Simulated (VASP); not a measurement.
# Neighbours in Cs₂AgBiBr₆, shell by shell

Cs₂AgBiBr₆ in the cubic space group Fm3̄m; a = 11.003 Å. Cell and atoms were relaxed with LDA in VASP.

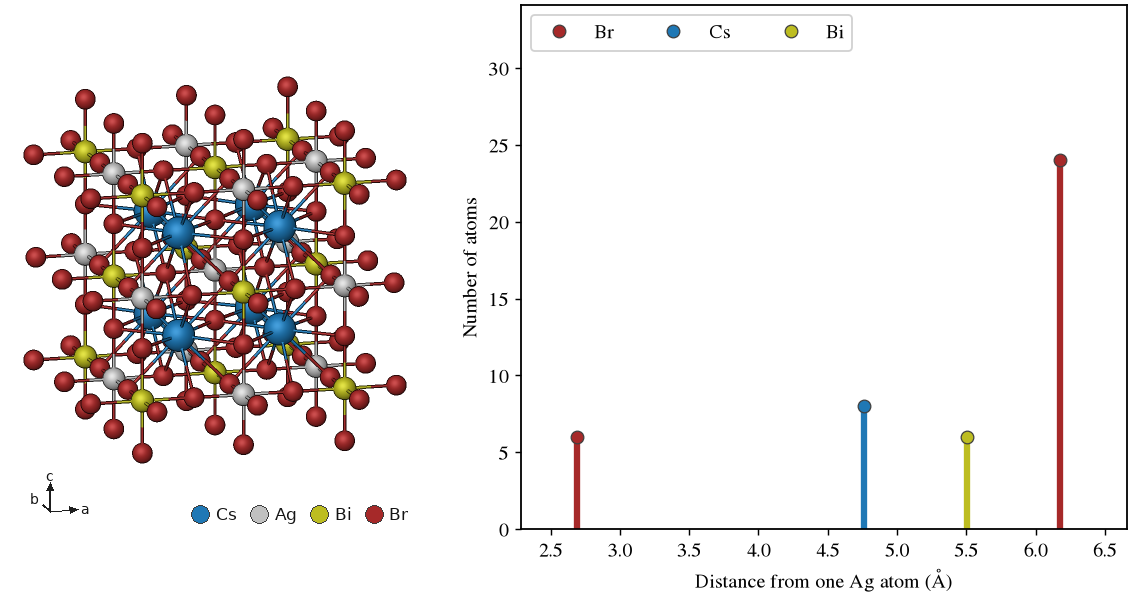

Counting outward from one Ag, the atoms come in shells: 6 Br at 2.69 Å, 8 Cs at 4.76 Å, 6 Bi at 5.50 Å and 24 Br at 6.18 Å. A pair distribution function has its peaks at these distances, each broadened by the atoms' motion.

```
distance (Å)  element  atoms
       2.690       Br      6
       4.765       Cs      8
       5.502       Bi      6
       6.178       Br     24
```

The run (VASP, cell relaxation, LDA, Cs2AgBiBr6, 10 atoms, k-mesh 4×4×4, cutoff 450 eV) took 14 s on 16 MPI ranks of AMD EPYC 9R45 (Zen 5), shared host.
